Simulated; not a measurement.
## V_N (0) in a 216-atom cell of BN (P6_3/mmc)

Wanted: the geometry of V_N at charge 0 in BN (P6_3/mmc), and the states that it brings. We take a cell of 216 host atoms with 1 N taken out.

Main program and level: unnamed code; plane-wave PAW DFT, PBEsol; relaxation and single points of a defect supercell.

## (1) The structure

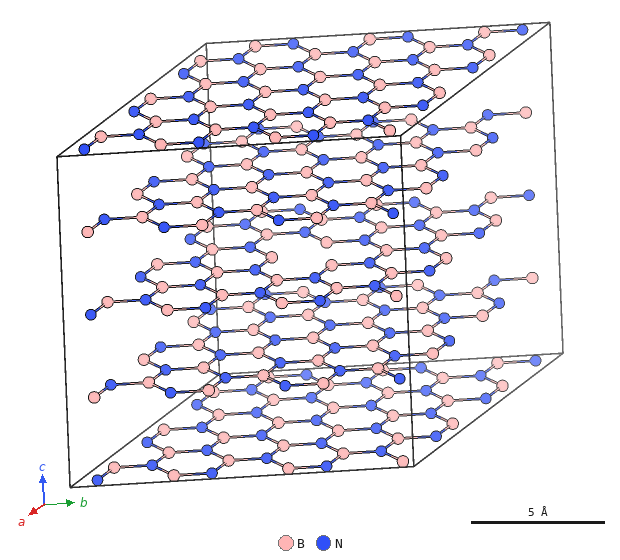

The starting structure, seen slightly off an axis (boron pink, nitrogen blue). Some periodic images of atoms are drawn too.

The cell holds 215 atoms: 108 B and 107 N. Its edges and angles: a = 13.011 Å, b = 13.011 Å, c = 13.322 Å, α = 90.0°, β = 90.0°, γ = 120.0°. It derives from BN (space group P6_3/mmc). Nearest the centre at fractional (0.444, 0.444, 0.375): B101 at 1.45 Å, B100 at 1.45 Å, B102 at 1.45 Å, N107 at 2.50 Å, N106 at 2.50 Å, N36 at 2.50 Å, N82 at 2.50 Å, N177 at 2.50 Å.

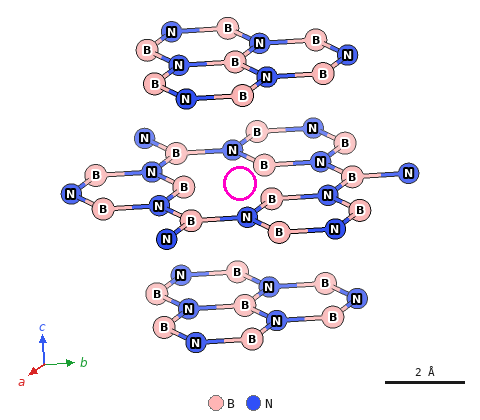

The atoms within 5 Å of the centre. A ring marks the centre wherever it is empty.

The host's dielectric constants go in as inputs: (4.79, 4.79, 2.73) for the electrons alone, (6.56, 6.56, 3.17) with the ions, computed on the host (DFPT, PBEsol).

The cell's shortest repeat is 13.0 Å.

The run is spin-polarised, with the moment locked to 1 μB.

## (2) Geometry, PBEsol

Random displacements of about 0.05 Å break the site symmetry at the start, so that the relaxation can reach a distorted minimum if there is one. Forces are taken at the zone centre alone. The electron count is odd, so at least one spin is unpaired; this run locks the moment at 1 μB.

The input, q0_M1.relax_smeared/input.yaml:

```yaml
crystal:
  lattice:
    - [3.756, 2.168528, 0.0]
    - [-3.756, 2.168528, 0.0]
    - [0.0, 0.0, 6.661]
  atoms:
    - { symbol: B, position: [0.0, 0.66666667, 0.25] }
    - { symbol: B, position: [0.33333333, 0.33333333, 0.25] }
    - { symbol: B, position: [0.66666667, 0.0, 0.25] }
    - { symbol: B, position: [0.0, 0.33333333, 0.75] }
    - { symbol: B, position: [0.33333333, 0.0, 0.75] }
    - { symbol: B, position: [0.66666667, 0.66666667, 0.75] }
    - { symbol: "N", position: [0.0, 0.33333333, 0.25] }
    - { symbol: "N", position: [0.33333333, 0.0, 0.25] }
    - { symbol: "N", position: [0.66666667, 0.66666667, 0.25] }
    - { symbol: "N", position: [0.0, 0.66666667, 0.75] }
    - { symbol: "N", position: [0.33333333, 0.33333333, 0.75] }
    - { symbol: "N", position: [0.66666667, 0.0, 0.75] }
  supercell: [3, 3, 2]
  defects: [{ vacancy: 106 }]
basis:
  ecutwfc: 420
  xc_grid: 2
hamiltonian:
  xc: pbesol
kpoints:
  mp_grid: { grid: [1, 1, 1] }
magnetization:
  spin_polarized: true
  initial_magnetization: 1
  spin_locking: { lock_magnetization: hard }
scf:
  occupations: { method: fermi_dirac, width: 0.01 }
  max_iter: 80
output:
  forces: true
  charged_corrections: { epsilon: [4.79, 4.79, 2.73], static_epsilon: [6.56, 6.56, 3.17] }
relax:
  f_tol: 0.01
  max_steps: 80
  random_displacement: { amplitude: 0.05, seed: 3395 }
checkpoint:
  write: "../q0_M1.relax_smeared.run"
  compress: false
  write_wavefunctions: true
  write_every: 100000
```

Run with:

```bash
dft run input.yaml --threads 12 --pin off --max-ram 56524MiB --backend cuda --events-out ev --progress --plain --runs-dir out
```

Numbers of over 12 decimals in the logs are rounded to 6 here.

Output:

```text
[... repeated set-up lines and file paths are left out, and long positions are rounded to six places ...]
Engine: dft, aarch64-unknown-linux-gnu
Pseudopotentials: kind: paw
Pseudopotential: B, paw, valence charge 3, recommended cutoff 420 eV (normal), B.paw
Pseudopotential: N, paw, valence charge 5, recommended cutoff 420 eV (normal), N.paw
Functional definition: PBEsol
  exchange = pbesol_x
  correlation = pbesol_c
[...]
Crystal: 215 atoms, lattice volume = 1953.136 Å³
Basis set: ecut = 420 eV, 38193 PW (Γ), exchange–correlation on 180×180×180 points (8 copies of the dense FFT grid, shifted against one another)
Bands: 645, of which v1, the nominal top of the filled ones, is band 430 counted from 1 (429 counted from 0)
Symmetry: 1 space group operations
k-points: 1
Non-local potential: B, projectors of the file, l = 0: 2, l = 1: 2, l = 2: 1
Non-local potential: N, projectors of the file, l = 0: 2, l = 1: 2, l = 2: 1
PAW form: soft (Blöchl's): semilocal exchange-correlation on the pseudo side does not see the compensation charge
PAW frozen core: B, regenerated for the run's functional, and the local potential with it (the file was generated under x = pbe(κ = 0.804, μ = 0.219515), c = pbe(β = 0.066725))
PAW frozen core: N, regenerated for the run's functional, and the local potential with it (the file was generated under x = pbe(κ = 0.804, μ = 0.219515), c = pbe(β = 0.066725))
PAW one-centre angular grid: B, 110 points (default); XC on 64 Gauss nodes
PAW one-centre angular grid: N, 110 points (default); XC on 64 Gauss nodes
Starting moments: Σ|m| = 1 μB on 215 of 215 sites
Initial wavefunctions: pseudopotential atomic-orbital guess
[...]
Functional: x = pbesol(κ = 0.804, μ = 0.123457), c = pbesol(β = 0.046)
SCF iter   1: F=—  HF=-57388.339919 eV  |F-HF|=—  |Δ(HF+E_count)|=         —  Δρ=7.10e-2 (↑7.05e-2 ↓7.10e-2)  dr2=3.85e2  dr2_m=5.03e-2  M=1.000 μB ∫|m|=1.012 μB  β_m=0.30  ethr=3.10e-3  ⟨swp⟩=6.0  Hψ=5864  notcnv=0  defer=148
preconditioner: auto → Resta (q_TF=auto, 2.379 Å⁻¹)  ε∞=3.2  [insulator: Δε(μ)=0.614 eV  Ē_g=16.701 eV  σ=0.010 eV  W_gap=1.00  n_scr=406 (ndim 8)  ℏωp=24.6 eV  f_vac=0.000  D(μ)=0.00/eV (n_scr^D=0)  ε∞_Penn≈3.2]
spin=Collinear: Resta preconditioning applied to the charge; magnetization (m = ρ↑ − ρ↓) channel mixes plain (no charge-response kernel on spin).
SCF iter   2: F=—  HF=-57297.952419 eV  |F-HF|=—  |Δ(HF+E_count)|=    9.04e1  Δρ=4.11e-2 (↑4.08e-2 ↓4.11e-2)  dr2=1.27e2  dr2_m=2.54e-2  M=1.000 μB ∫|m|=1.017 μB  β_m=0.48  ethr=3.10e-3  ⟨swp⟩=2.5  Hψ=2361  notcnv=0  defer=414
[...]
SCF iter  10: F=-57249.727301 eV  HF=-57249.727300 eV  |F-HF|=1.74e-7  |Δ(HF+E_count)|=   3.75e-7  Δρ=1.63e-6 (↑1.63e-6 ↓1.50e-6)  dr2=1.04e-7  dr2_m=5.58e-9  M=1.000 μB ∫|m|=1.132 μB  ethr=2.91e-10  ⟨swp⟩=3.0  Hψ=2800  notcnv=0
SCF 1 converged in 10 iterations: F = -57249.727301 eV  dr2 = 1.04e-7
  greatest PAW one-centre occupation: 0.805 electrons in one spin orbital (limit 2), on the N atom at site 125 (counted from 0), in its partial waves of l = 0
relax step   1: F+E_penalty+E_count = -57249.72730053 eV  Δ(F+E_penalty+E_count) = +0.000e0 eV  max|allowed force component| = 5.372e0 eV/Å  Δτ_max = 0.0000 Å  (10 SCF iters, dr2 threshold 2.50e-6 eV, accepted)
[... the SCF cycles and remarks between the steps are left out from here to the last step ...]
relax step   2: F+E_penalty+E_count = -57258.13713753 eV  Δ(F+E_penalty+E_count) = -8.410e0 eV  max|allowed force component| = 2.377e0 eV/Å  Δτ_max = 0.1068 Å  (7 SCF iters, dr2 threshold 1.00e-4 eV, accepted)
relax step   3: F+E_penalty+E_count = -57260.22113641 eV  Δ(F+E_penalty+E_count) = -2.084e0 eV  max|allowed force component| = 9.382e-1 eV/Å  Δτ_max = 0.2000 Å  (7 SCF iters, dr2 threshold 1.00e-4 eV, accepted)
relax step   4: F+E_penalty+E_count = -57260.77080518 eV  Δ(F+E_penalty+E_count) = -5.497e-1 eV  max|allowed force component| = 3.078e-1 eV/Å  Δτ_max = 0.1931 Å  (7 SCF iters, dr2 threshold 1.00e-4 eV, accepted)
relax step   5: F+E_penalty+E_count = -57260.80771225 eV  Δ(F+E_penalty+E_count) = -3.691e-2 eV  max|allowed force component| = 4.059e-1 eV/Å  Δτ_max = 0.1127 Å  (7 SCF iters, dr2 threshold 1.02e-5 eV, accepted)
relax step   6: F+E_penalty+E_count = -57260.82127336 eV  Δ(F+E_penalty+E_count) = -1.356e-2 eV  max|allowed force component| = 1.564e-1 eV/Å  Δτ_max = 0.0853 Å  (6 SCF iters, dr2 threshold 1.77e-5 eV, accepted)
relax step   7: F+E_penalty+E_count = -57260.82542851 eV  Δ(F+E_penalty+E_count) = -4.155e-3 eV  max|allowed force component| = 2.607e-2 eV/Å  Δτ_max = 0.0534 Å  (6 SCF iters, dr2 threshold 3.63e-6 eV, accepted)
relax step   8: F+E_penalty+E_count = -57260.82620000 eV  Δ(F+E_penalty+E_count) = -7.715e-4 eV  max|allowed force component| = 7.590e-2 eV/Å  Δτ_max = 0.0358 Å  (7 SCF iters, accepted)
relax step   9: F+E_penalty+E_count = -57260.82750733 eV  Δ(F+E_penalty+E_count) = -1.307e-3 eV  max|allowed force component| = 4.228e-2 eV/Å  Δτ_max = 0.0791 Å  (8 SCF iters, dr2 threshold 3.60e-7 eV, accepted)
relax step  10: F+E_penalty+E_count = -57260.82567316 eV  Δ(F+E_penalty+E_count) = +1.834e-3 eV  max|allowed force component| = 1.022e-1 eV/Å  Δτ_max = 0.0497 Å  (7 SCF iters, dr2 threshold 5.54e-7 eV, rejected (line search))
[...]
relax step  11: F+E_penalty+E_count = -57260.82847405 eV  Δ(F+E_penalty+E_count) = -9.667e-4 eV  max|allowed force component| = 8.747e-3 eV/Å  Δτ_max = 0.0182 Å  (7 SCF iters, accepted)
[...]
- { symbol: B, position: [0.888769, -0.000431, 0.624727] }
    - { symbol: B, position: [0.666485, 0.110968, 0.875179] }
    - { symbol: B, position: [0.777587, -0.000156, 0.874959] }
    - { symbol: B, position: [0.888713, 0.222072, 0.874954] }
    - { symbol: N, position: [0.666547, 0.110666, 0.625418] }
    - { symbol: N, position: [0.777656, -0.000438, 0.624827] }
    - { symbol: N, position: [0.888768, 0.221788, 0.624742] }
    - { symbol: N, position: [0.666489, 0.222077, 0.875235] }
    - { symbol: N, position: [0.777595, 0.110962, 0.875032] }
    - { symbol: N, position: [0.888697, -0.000158, 0.874894] }
    - { symbol: B, position: [0.666433, 0.555779, 0.124078] }
    - { symbol: B, position: [0.777549, 0.444658, 0.124682] }
    - { symbol: B, position: [0.888688, 0.333549, 0.124757] }
    - { symbol: B, position: [0.665994, 0.444252, 0.374176] }
    - { symbol: B, position: [0.777978, 0.333591, 0.374862] }
    - { symbol: B, position: [0.888513, 0.555121, 0.373183] }
    - { symbol: N, position: [0.666477, 0.444652, 0.124563] }
    - { symbol: N, position: [0.777579, 0.333542, 0.124993] }
    - { symbol: N, position: [0.888702, 0.555774, 0.124587] }
    - { symbol: N, position: [0.659411, 0.551231, 0.369059] }
    - { symbol: N, position: [0.777329, 0.444319, 0.373794] }
    - { symbol: N, position: [0.889538, 0.333400, 0.374053] }
    - { symbol: B, position: [0.666447, 0.555092, 0.625312] }
    - { symbol: B, position: [0.777606, 0.444007, 0.625199] }
    - { symbol: B, position: [0.888758, 0.332898, 0.624854] }
    - { symbol: B, position: [0.666481, 0.444297, 0.875088] }
    - { symbol: B, position: [0.777604, 0.333190, 0.875077] }
    - { symbol: B, position: [0.888709, 0.555402, 0.874931] }
    - { symbol: N, position: [0.666528, 0.444001, 0.625641] }
    - { symbol: N, position: [0.777649, 0.332895, 0.625188] }
    - { symbol: N, position: [0.888745, 0.555114, 0.624742] }
    - { symbol: N, position: [0.666489, 0.555403, 0.874948] }
    - { symbol: N, position: [0.777606, 0.444295, 0.875024] }
    - { symbol: N, position: [0.888715, 0.333184, 0.874957] }
    - { symbol: B, position: [0.666477, 0.889096, 0.124941] }
    - { symbol: B, position: [0.777585, 0.777996, 0.124344] }
    - { symbol: B, position: [0.888694, 0.666888, 0.124493] }
    - { symbol: B, position: [0.663921, 0.774199, 0.375473] }
    - { symbol: B, position: [0.773021, 0.663558, 0.371429] }
    - { symbol: B, position: [0.887482, 0.887602, 0.373689] }
    - { symbol: N, position: [0.666490, 0.778015, 0.124487] }
    - { symbol: N, position: [0.777613, 0.666908, 0.124206] }
    - { symbol: N, position: [0.888713, 0.889118, 0.124603] }
    - { symbol: N, position: [0.665310, 0.886928, 0.376151] }
    - { symbol: N, position: [0.775566, 0.775765, 0.373209] }
    - { symbol: N, position: [0.885987, 0.664992, 0.372724] }
    - { symbol: B, position: [0.666538, 0.888427, 0.624995] }
    - { symbol: B, position: [0.777625, 0.777318, 0.624739] }
    - { symbol: B, position: [0.888721, 0.666217, 0.624736] }
    - { symbol: B, position: [0.666466, 0.777612, 0.874884] }
    - { symbol: B, position: [0.777579, 0.666501, 0.874886] }
    - { symbol: B, position: [0.888692, 0.888726, 0.874887] }
    - { symbol: N, position: [0.666539, 0.777333, 0.624817] }
    - { symbol: N, position: [0.777626, 0.666213, 0.624730] }
    - { symbol: N, position: [0.888752, 0.888447, 0.624616] }
    - { symbol: N, position: [0.666479, 0.888740, 0.874966] }
    - { symbol: N, position: [0.777588, 0.777621, 0.874837] }
    - { symbol: N, position: [0.888707, 0.666513, 0.874887] }
```

Wall time 16 s (1 × NVIDIA GB200 with 12 threads of Arm Neoverse V2, shared host); peak memory 2.6 GiB.

Step by step:

```tsv
step	energy less that of the first step (eV)	largest force component (eV/Å)
1	0.0000	5.3717
2	-8.4098	2.3769
3	-10.4938	0.9382
4	-11.0435	0.3078
5	-11.0804	0.4059
6	-11.0940	0.1564
7	-11.0981	0.0261
8	-11.0989	0.0759
9	-11.1002	0.0423
10	-11.0984	0.1022
11	-11.1012	0.0087
```

Relaxation step 10 was tried and not accepted.

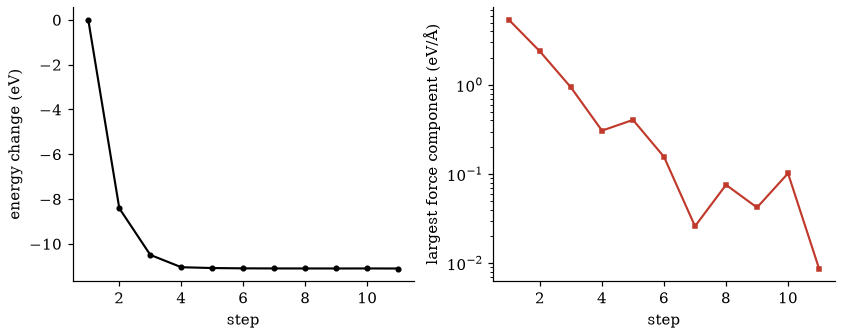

Energy and largest force along the relaxation.

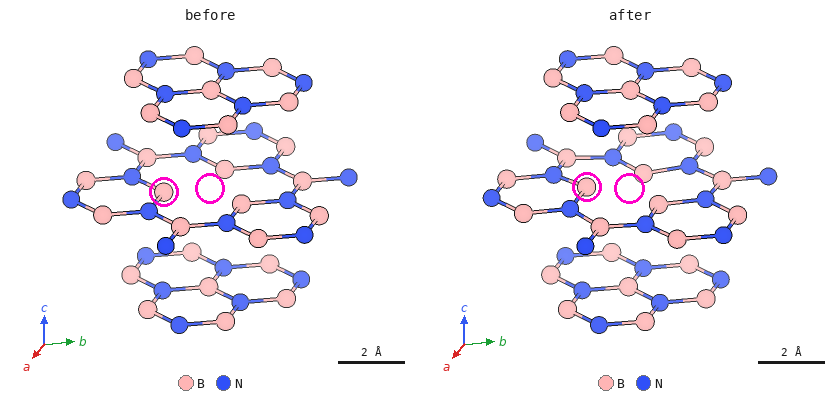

Before and after: the atoms that start within 5 Å of the centre. B101, which moves most, is ringed if it is among them. A ring with no atom in it marks the empty centre.

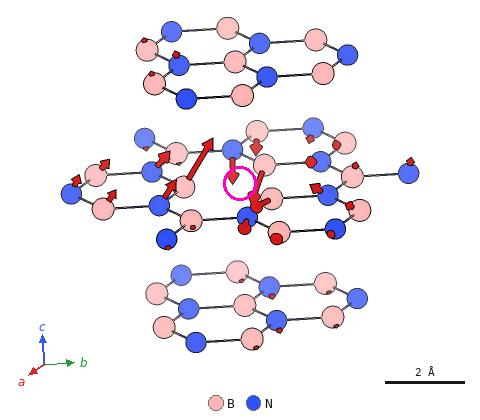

Displacements in the relaxation from the typed sites near the centre, exaggerated; the longest in the cell stands for 0.19 Å. A ring marks the centre wherever it is empty.

The atoms that moved most (Å, from the sites as typed, ahead of the random displacement):

```tsv
atom	dx	dy	dz	length
B101	-0.087	0.050	0.162	0.190
B102	-0.020	-0.141	-0.078	0.163
B100	0.113	0.088	-0.077	0.163
N36	0.048	0.065	-0.079	0.113
N177	-0.032	-0.074	-0.080	0.113
N107	-0.056	0.008	0.068	0.088
N82	-0.034	0.044	0.068	0.088
B29	0.034	0.041	-0.048	0.071
```

The largest force component ends at 0.0087 eV/Å, within the tolerance of 0.01 eV/Å. The energy fell by 11.10 eV, counted from the randomly displaced start.

The atoms nearest to the centre after the run:

```tsv
atom	distance (Å)
B102	1.305
B100	1.307
B101	1.356
N177	2.424
N36	2.427
N131	2.445
N106	2.447
N107	2.449
N82	2.451
```

## (3) Levels and charges at this geometry

This run also reports how far each state near the gap is spread, and the spin density at the nuclei.

The input, q0_M1.point/input.yaml:

```yaml
crystal:
  checkpoint: "../q0_M1.relax_smeared.run"
  host: checkpoint
basis:
  ecutwfc: 420
  xc_grid: 2
hamiltonian:
  xc: pbesol
kpoints:
  mp_grid: { grid: [1, 1, 1] }
magnetization:
  spin_polarized: true
  initial_magnetization: 1
  spin_locking: { lock_magnetization: hard }
scf:
  occupations: { method: fermi_dirac, width: 0.01 }
  max_iter: 80
output:
  forces: true
  eigenvalues: true
  charged_corrections:
    epsilon: [4.79, 4.79, 2.73]
    static_epsilon: [6.56, 6.56, 3.17]
    defect_position: [0.444444, 0.444444, 0.375]
  eigenstates: { localisation: true }
  populations: true
  efg: {}
  band_densities: [{ bands: [v1, v1] }, { bands: [c1, c1] }]
  write_density: true
  write_potential: true
  volumetric_format: npy
checkpoint:
  read: "../q0_M1.relax_smeared.run"
  write: "../q0_M1.point.run"
  compress: false
  write_wavefunctions: false
  write_every: 100000
```

Output:

```text
crystal.checkpoint: the structure is that of <dir>, a `relax` run, at its step 11: its result, under pbesol at a charge of 0 e; 215 atoms read, 0 with a starting moment; crystal.structure_sha256 for t [...]
[...]
Crystal: 215 atoms, lattice volume = 1953.136 Å³
Basis set: ecut = 420 eV, 38193 PW (Γ), exchange–correlation on 180×180×180 points (8 copies of the dense FFT grid, shifted against one another)
Bands: 645, of which v1, the nominal top of the filled ones, is band 430 counted from 1 (429 counted from 0)
[...]
k-points: 1
[...]
SCF iter   2: F=-57260.828474 eV  HF=-57260.828474 eV  |F-HF|=3.74e-9  |Δ(HF+E_count)|=   1.22e-9  Δρ=3.57e-7 (↑2.84e-7 ↓3.57e-7)  dr2=6.26e-9  dr2_m=5.27e-10  M=1.000 μB ∫|m|=1.095 μB  ethr=2.17e-12  [...]
SCF 1 converged in 2 iterations: F = -57260.828474 eV  dr2 = 6.26e-9
[...]
SCF converged after 2 iterations
[...]
Magnetization: 1.0000 μB (430.0000 up, 429.0000 down)
Absolute magnetization: 1.0979 μB (∫|ρ↑−ρ↓|, with the PAW one-centre terms)
[...]
spilling = 0.007005 (of n_electrons = 859.000000)
--- Band densities, each state counted as filled ---
[...]
```

It took 12 s on 1 × NVIDIA GB200 with 12 threads; peak memory 2.4 GiB; 95 s of CPU time.

States next to the filling edge at the first k-point, on the run's own zero (eigenstates.tsv). The participation number counts the atoms that a state is spread over, of 215; bands count from 0.

```tsv
spin	band	energy (eV)	occupation	participation	largest share on	share
down	423	4.531	1.00	47.6	N104	0.04
down	424	4.532	1.00	47.6	N114	0.03
down	425	4.580	1.00	25.1	N118	0.07
down	426	4.596	1.00	36.4	N94	0.04
down	427	4.612	1.00	45.8	N104	0.03
down	428	4.612	1.00	45.7	N114	0.03
down	429	7.826	0.00	10.0	B100	0.18
down	430	8.891	0.00	80.7	B78	0.03
down	431	8.894	0.00	81.6	B77	0.04
down	432	8.903	0.00	84.8	B62	0.03
down	433	8.911	0.00	85.7	B112	0.03
up	424	4.528	1.00	47.6	N103	0.03
up	425	4.579	1.00	24.8	N118	0.07
up	426	4.593	1.00	34.4	N48	0.04
up	427	4.609	1.00	45.7	N104	0.03
up	428	4.610	1.00	45.8	N114	0.03
up	429	7.218	1.00	9.7	B101	0.19
up	430	8.839	0.00	63.6	B101	0.08
up	431	8.866	0.00	80.9	B100	0.03
up	432	8.893	0.00	86.3	B77	0.04
up	433	8.898	0.00	90.0	B148	0.03
up	434	8.900	0.00	82.9	B145	0.03
```

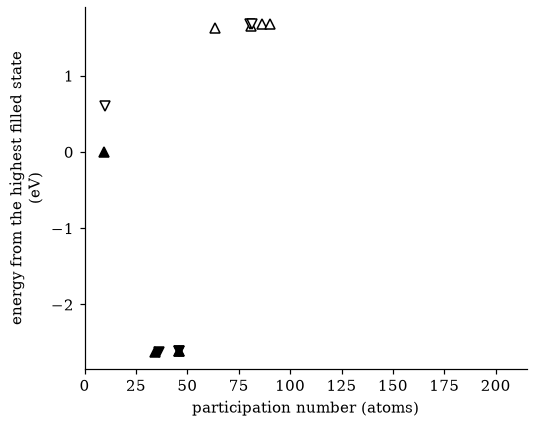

States next to the filling edge at the first k-point: energy against spread. Filled marks are occupied, open marks empty; triangles up and down are the spins.

Under PBEsol at the zone centre alone, the highest filled state is spin up, spread over 10 of 215 atoms, and the lowest empty one, 0.61 eV above it, is spin down, spread over 10 of 215 atoms.

The largest moments in the atoms' spheres: B101 0.06, B102 0.04, B100 0.04, B6 0.01, B171 0.01, B124 0.01 μB.

Contact couplings A = (2/3) μ0 ge μB gN μN ρs / (2S h), for each element's most abundant magnetic isotope:

```tsv
atom	isotope	distance from the centre (Å)	contact spin density (e/Å³)	A (MHz)
B101	11B	1.36	0.425	90.3
B102	11B	1.30	0.111	23.6
B100	11B	1.31	0.108	23.0
N115	14N	3.66	0.0446	2.1
N36	14N	2.43	-0.0432	-2.1
N177	14N	2.42	-0.0432	-2.1
B124	11B	2.90	0.00919	2.0
N105	14N	3.65	0.0326	1.6
N103	14N	3.65	0.0325	1.6
B6	11B	2.89	0.00678	1.4
```

From the caveats of place-levels on the PBEsol run of this state at the zone centre alone, each cut to its opening words:

- charge 0 (1 μB): its only k-point is the zone centre, where a defect's energies can be off by tenths of an eV or more

## (4) Summary of results

- charge: 0
- total moment: 1.00 μB, locked in the input
- energy gained in the first finished relaxation of this state as set up: 11.10 eV, from the randomly displaced start
- largest displacement from the ideal sites: 0.19 Å
- atoms nearest to the centre: B 1.30, B 1.31, B 1.36, N 2.42, N 2.43, N 2.45, N 2.45, N 2.45, N 2.45 Å
- highest filled state at the first k-point: spin up, spread over 10 of 215 atoms
- lowest empty state at the first k-point: 0.61 eV above it, spin down, spread over 10 of 215 atoms
- largest contact hyperfine coupling: 90 MHz (11B, B101)

What this shows: At charge 0 the cell relaxes by 11.10 eV from its start (a figure that depends in part on that start) in its first finished relaxation; after the last one (PBEsol) atoms stand up to 0.19 Å from the ideal sites; at the first k-point the highest filled state is spread over 10 of 215 atoms and the lowest empty one lies 0.61 eV above it. place-levels (PBEsol) holds charge 0 at 1 μB. The energy fell by 11.101 eV from the randomly displaced start; against the sites as typed, B101 ends farthest off, by 0.19 Å. What this leaves open: PBEsol makes the gap too small and tends to spread out bound carriers.

[Logs are printed without paths, hosts, clocks, repeated set-up lines and the standing remarks that a program may print on its own settings, such as how far it seeks lower states.]

[Hosts, paths, dates, database ids (printed as entryN), source tags and the programs' standing remarks are cut or masked in the printed files.]

[A defect's name tells the site on which it was built; relaxed atoms can leave that site.]

[For some hosts the program warned that the k-mesh of the response run may be too coarse for force constants and the static dielectric constant; such warnings are not shown here.]
